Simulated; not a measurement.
# Lattice vibrations of SrC₂ along high-symmetry lines

SrC₂, trigonal, space group R3̄m (No. 166); a = 4.993 Å and c = 6.924 Å. The plot shows phonons computed with r²SCAN from force constants that density-functional perturbation theory gave on 3 × 3 × 3 wavevectors (a plane-wave cutoff of 500 eV and 9 × 9 × 9 k-points), at the computed lattice constants. The density of states is smoothed a little.

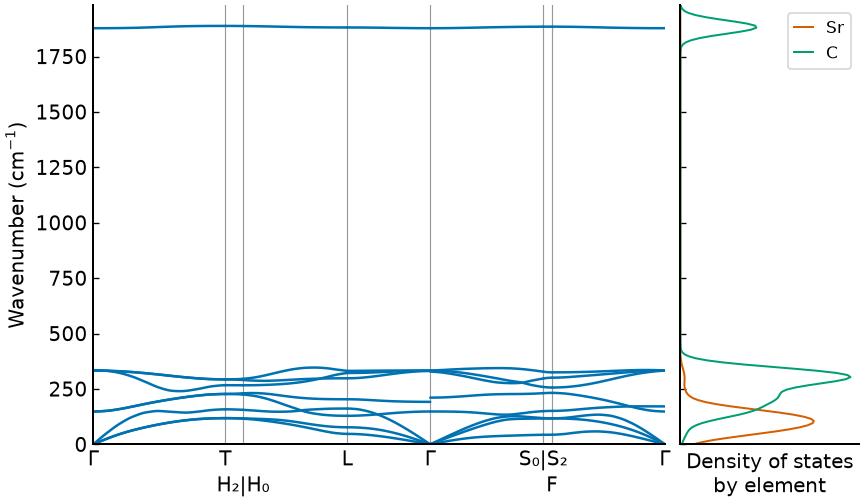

Nine branches are drawn, three for each of the three atoms of the primitive cell. Between 346 and 1878 cm⁻¹ there are no modes; this gap parts the highest branch from the rest. C takes the larger part on both sides of the gap: about 60 % under it and nearly 100 % over it. Along Γ–T, for example, the two lowest branches coincide: they are the transverse acoustic pair, which reaches 118 cm⁻¹ at T.

```
     point                              frequencies (cm⁻¹)
Γ (from T)         0.0 (3×), 148 (2×), 333 (2×), 335, 1878
         T    118 (2×), 158, 227 (2×), 267, 293 (2×), 1888
    H₂, H₀    116, 117, 156, 224, 230, 266, 290, 296, 1888
         L  47.1, 76.9, 129, 161, 203, 298, 322, 332, 1881
    S₀, S₂   43.0, 117, 118, 150, 231, 259, 297, 328, 1885
         F   43.3, 117 (2×), 151, 232, 256, 301, 325, 1885
```

The structure is taken as given: this run doesn't tell whether it is the form that the compound takes at room conditions.

Measured cost: 15 min on 4 threads of Arm Neoverse V1, shared host (DFPT phonons, r2SCAN, SrC2, 3 atoms, k-mesh 9×9×9, cutoff 500 eV, q-mesh 3×3×3).
